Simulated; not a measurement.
# Computed ENDOR of S₂⁻ on a Cl site in LiCl

An unpaired electron shifts the frequencies at which nearby nuclei flip to |ν ± A/2|, with ν the Larmor frequency and A the hyperfine coupling. The lines are drawn for couplings from density-functional theory, for S₂⁻ on a Cl site in LiCl at 325.9 mT and for the field along each principal axis of each nucleus. A dotted line marks the bare Larmor frequency where the scale includes it. Quadrupole splittings are left out. Not all nuclei near the centre are drawn. The functional is PBE. Atoms that lie as near to a neighbouring centre as to this one are left out, among them all Cl atoms, whose nuclei therefore don't show.

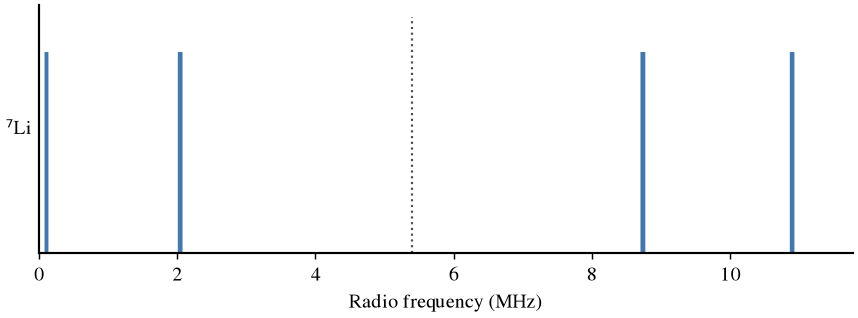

For ⁷Li the nuclear Larmor frequency at this field is 5.39 MHz. The largest principal coupling among those drawn, 11.0 MHz, gives lines at 0.12 and 10.91 MHz, which lie on both sides of half the coupling and differ by twice the Larmor frequency.

Measured cost of this study's runs, whether or not they are used above (Li8S2Cl7, 17 atoms, k-mesh 2×2×2), on shared hosts:

| program | run | level | cutoff | hardware | wall time |
| --- | --- | --- | --- | --- | --- |
| unnamed code | relaxation of atoms | PBE, spin-polarised | 420 eV | 4 threads of Arm Neoverse V1 | 14 s |
| unnamed code | SCF | PBE, spin-polarised | 420 eV | 4 threads of Arm Neoverse V1 | 5.6 s |
